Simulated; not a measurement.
# Ag on the Si site in SiO₂: how the atoms around it move

Ag on the Si site in SiO₂, a crystal with space group P3₁21: neutral, in a supercell of 72 atoms whose total spin moment was set to 3 μB. The atoms were relaxed with r²SCAN.

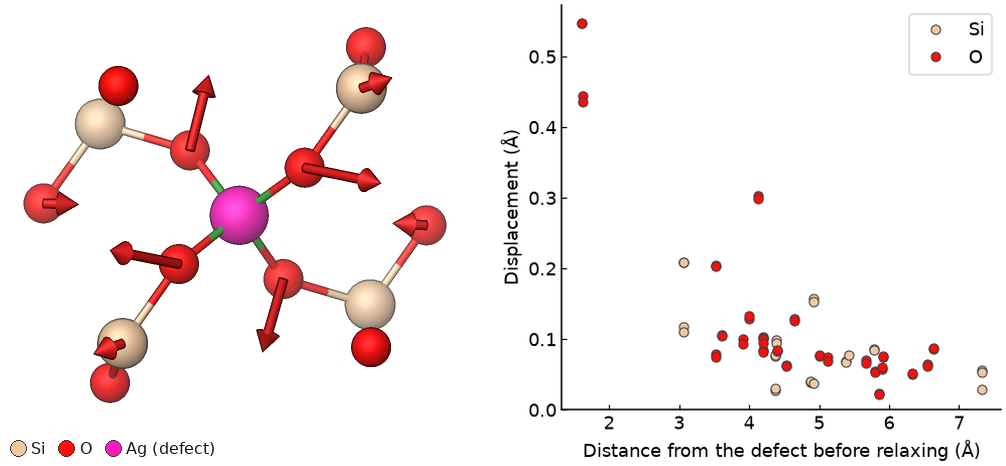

Left: the surroundings of the defect before relaxing, with arrows 3 times as long as the displacements. Right: how far each other atom moves.

The nearest neighbours of the Ag atom are four O. Their distance from it grows from 1.61 to 1.99 Å on average. Ag itself leaves the site's centre by 0.11 Å. The largest displacement of another atom is 0.55 Å; beyond 4.9 Å, half the shortest distance between a defect and its periodic image, no atom moves by more than 0.16 Å.

Measured cost: 8.5 min on 4 threads of Intel Xeon Platinum 8259CL at 2.50GHz (Skylake/Cascade Lake), shared host (relaxation of atoms, r2SCAN, spin-polarised, Si23AgO48, 72 atoms, k-mesh 1×1×1, cutoff 500 eV).
